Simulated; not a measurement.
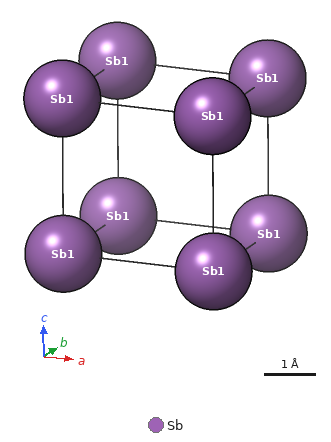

The input geometry (spheres-only view of the cell of the calculation, seen slightly off an axis; atoms are numbered from 1 in the order of the input).

**Field-gradient calculation of Sb**

Sb (R-3m, 1 atom in the cell), computed with DFT, PBE, PAW with the program's default frozen-core files, scalar-relativistic, no spin polarisation.

The structure derives from an entry of the Crystallography Open Database. It belongs to a series of runs on one base structure; here: equal xy, yz and zx shear strains of -2 %, PAW files. Figures and captions count atoms from 1; the log counts them from 0 in places.

Output
```
Sb: output.efg is read without spin–orbit coupling, which moves field gradients at and beside such atoms by some per cent and up to a factor of two; PAW files take it under magnetization.noncollinear and magnetization.spin_orbit
Engine: dft, aarch64-unknown-linux-gnu
Pseudopotentials: kind: paw
Pseudopotential: Sb, paw, valence charge 15, recommended cutoff 420 eV (normal), Sb.paw
Functional definition: PBE
  parameter kappa = 0.804
  parameter beta = 0.06672455060314922
  exchange = pbe_x(kappa = kappa, mu = beta*pi^2/3)
  correlation = pbe_c(beta = beta)
Crystal: 1 atoms, lattice volume = 31.545 Å³
Basis set: ecut = 420 eV, 617 PW (Γ), exchange–correlation on 48×48×48 points (8 copies of the dense FFT grid, shifted against one another)
Bands: 12, of which v1, the nominal top of the filled ones, is band 8 counted from 1 (7 counted from 0)
Symmetry: 12 space group operations
Space group: R-3m (ITA 166), of the structure as read, at distance tolerance 3.2e-5 Å
k-points: 231 of 2197
Non-local potential: Sb, projectors of the file, l = 0: 2, l = 1: 2, l = 2: 2, l = 3: 2
PAW form: soft (Blöchl's): semilocal exchange-correlation on the pseudo side does not see the compensation charge
PAW one-centre angular grid: Sb, 590 points (default); XC on 64 Gauss nodes
Initial density: superposition of atomic densities (neutral atoms: chi_scale 0, normalization atom), corrected by the library's trained network
Initial wavefunctions: pseudopotential atomic-orbital guess
Functional: x = pbe(κ = 0.804, μ = 0.2195149727645171), c = pbe(β = 0.06672455060314922)
SCF iter   1: F=—  HF=-6484.441202 eV  |F-HF|=—  |Δ(HF+E_count)|=         —  Δρ=5.10e-4  dr2=3.69e-5  ethr=1.77e-3  ⟨swp⟩=5.8  Hψ=16435  notcnv=0
preconditioner: auto → none  [metal: Δε(μ)=0.067 eV  Ē_g=11.868 eV  σ=0.050 eV  W_gap=0.30  n_scr=6 (ndim 8)  ℏωp=14.8 eV  f_vac=0.004  D(μ)=0.32/eV (n_scr^D=0)  sad-step TF]
SCF iter   2: F=—  HF=-6484.440342 eV  |F-HF|=—  |Δ(HF+E_count)|=   8.60e-4  Δρ=2.64e-4  dr2=1.72e-5  ethr=2.46e-7  ⟨swp⟩=3.0  Hψ=6893  notcnv=0  defer=1
SCF iter   3: F=—  HF=-6484.440371 eV  |F-HF|=—  |Δ(HF+E_count)|=   2.95e-5  Δρ=1.36e-4  dr2=3.63e-6  ethr=1.15e-7  ⟨swp⟩=2.0  Hψ=4458  notcnv=0  defer=1
SCF iter   4: F=—  HF=-6484.440373 eV  |F-HF|=—  |Δ(HF+E_count)|=   1.37e-6  Δρ=5.53e-5  dr2=6.88e-7  ethr=2.42e-8  ⟨swp⟩=2.8  Hψ=4274  notcnv=0  defer=1
iter 5 did not close the SCF: its close was put off for the readings that it lacked (scf_convergence_deferred on its scf_iter line)
SCF iter   5: F=-6484.440372 eV  HF=-6484.440372 eV  |F-HF|=1.87e-9  |Δ(HF+E_count)|=   4.17e-7  Δρ=2.14e-6  dr2=7.43e-10  ethr=4.59e-9  ⟨swp⟩=2.0  Hψ=4443  notcnv=0  defer=1
SCF iter   6: F=-6484.440372 eV  HF=-6484.440372 eV  |F-HF|=3.64e-11  |Δ(HF+E_count)|=   2.22e-9  Δρ=5.06e-7  dr2=5.37e-11  ethr=4.95e-12  ⟨swp⟩=6.4  Hψ=15862  notcnv=0
SCF 1 converged in 6 iterations: F = -6484.440372 eV  dr2 = 5.37e-11
  greatest PAW one-centre occupation: 0.996 electrons in one spin orbital (limit 2), on the Sb atom at site 0 (counted from 0), in its partial waves of l = 2
SCF converged after 6 iterations
Free energy (F): -6484.440372 eV
Harris-Foulkes:  -6484.440372 eV  (|F-HF|=3.64e-11)
Internal energy: -6484.437597 eV  (E = F + TS)
E sigma→0 (E₀):  -6484.438985 eV
Entropy (-TS):   -0.002775 eV (-2.775 meV/atom)
Fermi energy:    9.186209 eV
--- Per-component energies (eV) ---
  E_band       = -178.204110
  E_kinetic    = 205.743143
  E_local      = -1612.198219  (includes V_loc(G=0)·N_el)
  E_nonlocal   = 361.827402
  E_hartree    = 727.921969
  E_xc         = -137.941645
  E_vxc        = -95.567977  (∫ρ·V_xc dr)
  E_paw        = -4575.013316  (= ΣΔE_a)
  E_vpaw       = -493.852736  (= ΣTr[D̂ρ^β])
  E_aug_tail   = -0.000002  (compensation charges beyond the density's cutoff)
  E_ewald      = -1454.776929
  E_smearing   = -0.002775  (= −TS)
  E_closure    = 0.000000  (closes the sum)
  Σ components = -6484.440372   (vs F -6484.440372, Δ=0.00e0)
--- Forces (eV/Å), atoms counted from 1 ---
  atom   1  Sb     0.00000000    -0.00000000     0.00000000
  max |Σ_I F_I| component: 1.64e-32 eV/Å
--- Stress (GPa, compression-positive) ---
       -2.509733       0.294698       0.294698
        0.294698      -2.509733       0.294698
        0.294698       0.294698      -2.509733
  P = ⅓ Tr σ = -2.5097 GPa (-25.097 kbar)
--- PAW observables at the nuclei: V_zz in 10²¹ V/m², potentials from the cell's mean, atoms counted from 1 ---
  atom   1  Sb V_zz =    -1.509183   η = 0.0000   by run symmetry: allowed
            electrostatic potential = -8408.935298 V   contact ρ = 1350127.060336 e/Å³
--- Band table (eV; the first three rows and the last of 231) ---
  k-point 0: bands = ["-19.9891", "-19.9891", "-19.8470", "-19.8470", "-19.8447", "-2.8334", "12.1765", "12.3132", "12.3132", "16.1879", "16.1879", "17.0610"]
  k-point 1: bands = ["-19.9888", "-19.9816", "-19.8491", "-19.8482", "-19.8454", "-2.7526", "11.2703", "12.3029", "12.3911", "16.2583", "16.6967", "17.7677"]
  k-point 2: bands = ["-19.9879", "-19.9611", "-19.8549", "-19.8535", "-19.8454", "-2.5130", "9.5033", "12.5267", "12.6174", "16.4685", "17.0282", "19.8578"]
  k-point 230: bands = ["-19.9227", "-19.9227", "-19.9175", "-19.7858", "-19.7858", "4.0092", "7.5442", "7.6772", "7.8615", "13.9574", "14.0937", "14.4617"]
```

File rho_z.tsv
```
# z_ang	rho[e/angstrom^3]
# format = dft-planar-average/11
# lattice	3.160000000	-0.031600000	-0.031600000
# lattice	-0.031600000	3.160000000	-0.031600000
# lattice	-0.031600000	-0.031600000	3.160000000
# sites	1
# site	51	0.000000000	0.000000000	0.000000000
0.000000	1.502111e0
0.131680	1.381818e0
0.263360	1.087417e0
0.395039	7.586269e-1
0.526719	5.000415e-1
0.658399	3.354329e-1
0.790079	2.387714e-1
0.921759	1.793037e-1
1.053439	1.395975e-1
1.185118	1.125724e-1
1.316798	9.510905e-2
1.448478	8.531585e-2
1.580158	8.215549e-2
1.711838	8.531585e-2
1.843518	9.510905e-2
1.975197	1.125724e-1
2.106877	1.395975e-1
2.238557	1.793037e-1
2.370237	2.387714e-1
2.501917	3.354329e-1
2.633597	5.000415e-1
2.765276	7.586269e-1
2.896956	1.087417e0
3.028636	1.381818e0
```

File v_z.tsv
```
# z_ang	v_es[eV]	v_tot[eV]
# format = dft-planar-average/11
# xc	pbe
# density_cutoff_ev	1680
# datasets	Sb=:simpson_from_first_knot:soft
# lattice	3.160000000	-0.031600000	-0.031600000
# lattice	-0.031600000	3.160000000	-0.031600000
# lattice	-0.031600000	-0.031600000	3.160000000
# sites	1
# site	51	0.000000000	0.000000000	0.000000000
0.000000	7.778273e-3	-1.259623e1
0.131680	1.572787e-1	-1.232746e1
0.263360	6.175527e-1	-1.151559e1
0.395039	1.416069e0	-1.015417e1
0.526719	2.579808e0	-8.268996e0
0.658399	4.105614e0	-5.949838e0
0.790079	5.907937e0	-3.375494e0
0.921759	7.765939e0	-8.110099e-1
1.053439	9.370086e0	1.420476e0
1.185118	1.051164e1	3.068722e0
1.316798	1.122357e1	4.120446e0
1.448478	1.162251e1	4.664122e0
1.580158	1.175196e1	4.814826e0
1.711838	1.162251e1	4.664122e0
1.843518	1.122357e1	4.120446e0
1.975197	1.051164e1	3.068722e0
2.106877	9.370086e0	1.420476e0
2.238557	7.765939e0	-8.110099e-1
2.370237	5.907937e0	-3.375494e0
2.501917	4.105614e0	-5.949838e0
2.633597	2.579808e0	-8.268996e0
2.765276	1.416069e0	-1.015417e1
2.896956	6.175527e-1	-1.151559e1
3.028636	1.572787e-1	-1.232746e1
```

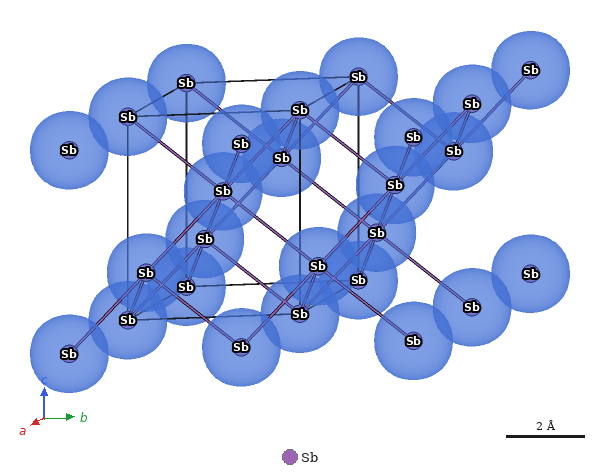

Isosurface of the valence charge density (pseudo) at 0.5 e/Å³ (blue), seen at an oblique angle. Sticks mark near contacts. The outline is the cell set on symmetry axes. At this value the density breaks into separate islands; it holds about 75 % of the electrons treated as valence (semicore included). It is pinched off along the Sb–Sb (3.16 Å) contacts. On the grid the lowest density along these lines, outside the cores, is 0.23 e/Å³ (Sb–Sb, 3.16 Å). The fields are those of the smooth PAW valence density.

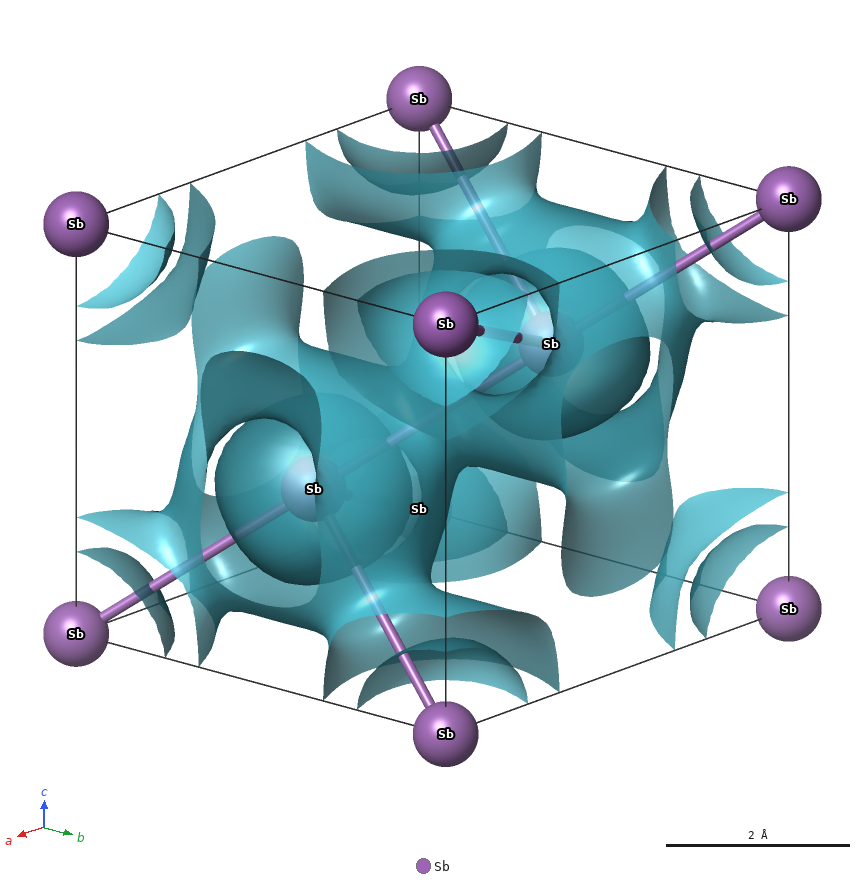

Isosurface of the electron localisation function at 0.4 (cyan), seen at an oblique angle. Core shells and regions of very low density are left out. Sticks mark near contacts. The outline is the cell set on symmetry axes. The ELF exceeds this value in one network that runs through the whole crystal, counted in one cell of 3 atoms.

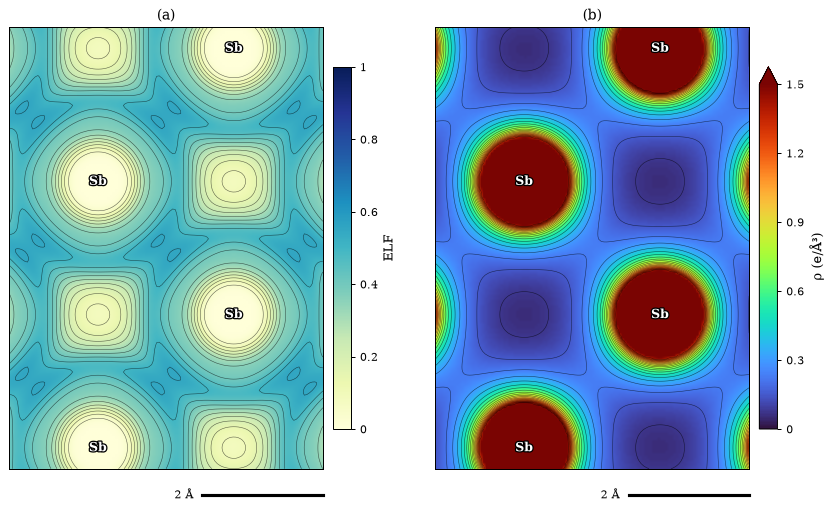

(a) ELF; (b) valence pseudo-density on the (011̄) plane of the conventional cell. Atoms in the plane: Sb. Sb–Sb (3.16 Å): the density is about 0.23 e/Å³ at the midpoint; the ELF is about 0.55 at the midpoint, as expected for nearly free electrons, as in a simple metal. Away from the nuclei the density in this plane falls to 0.06 e/Å³ at its lowest.

This output came from the following input.

The input
```yaml
crystal:
  lattice:
    - [3.16, -0.0316, -0.0316]
    - [-0.0316, 3.16, -0.0316]
    - [-0.0316, -0.0316, 3.16]
  atoms:
    - { symbol: Sb, position: [0.0, 0.0, 0.0] }
kpoints:
  mp_grid: { grid: [13, 13, 13] }
scf:
  occupations: { method: fermi_dirac, width: 0.05 }
hamiltonian:
  xc: pbe
  pseudopotentials: { kind: paw }
output:
  forces: true
  stress: true
  eigenvalues: true
  efg: { contact_densities: true }
  write_density: true
  write_potential: true
  elf: true
  volumetric_format: npy
```

Command:
```bash
dft run input.yaml --threads 1 --pin off --max-ram 3072MiB --backend cpu --events-out ev --progress --plain --runs-dir out
```

Results in brief

```tsv
quantity	value
outcome	converged
space group (tolerance 0.01 Å)	R-3m (166)
electrons treated	15
free energy	−6484.4404 eV
Fermi energy	9.186 eV
pressure	−2.51 GPa
field gradient V_zz (10²¹ V/m²)	Sb −1.51
largest force (length of the vector)	under 0.001 eV/Å
hardware	1 thread of Arm Neoverse N1, 54 GiB of memory available, shared host
wall time	13 s
peak memory	0.39 GiB
```

Notes

Warnings of the run: the field gradients leave out spin–orbit coupling.
